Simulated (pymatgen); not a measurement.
# Replacing S by O in Li₃SbS₄: what the powder lines tell

Li₃SbS₄ in the tetragonal space group I4̄2m, with a = 5.628 Å and c = 10.943 Å (computed by DFT). Kinematic patterns for neutrons of 1 Å, with 50 % of the S atoms replaced at random by O. Each pattern is scaled to its strongest line.

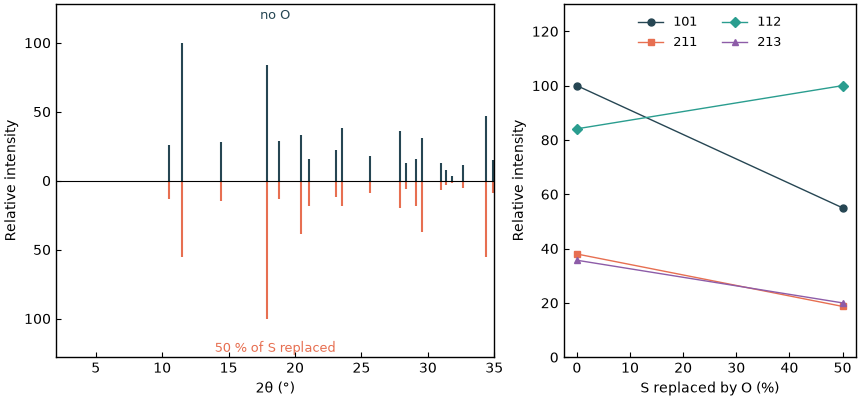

(101) at 11.47° changes most, from 100 % of the strongest line to 55 %. For neutrons S has a scattering length of 2.8 fm and O one of 5.8 fm, so the site's average goes to 4.3 fm. The cell was kept fixed, so the lines stay where they are; in a real solid solution the lattice constants would change too and shift them. Whether Li₃SbS₄ takes this structure at room conditions isn't tested here.

What the underlying runs cost (pymatgen, neutron powder pattern, Li3SbS4): 2 runs, 1.3 s each, on 1 thread of Arm Neoverse V2, shared host.
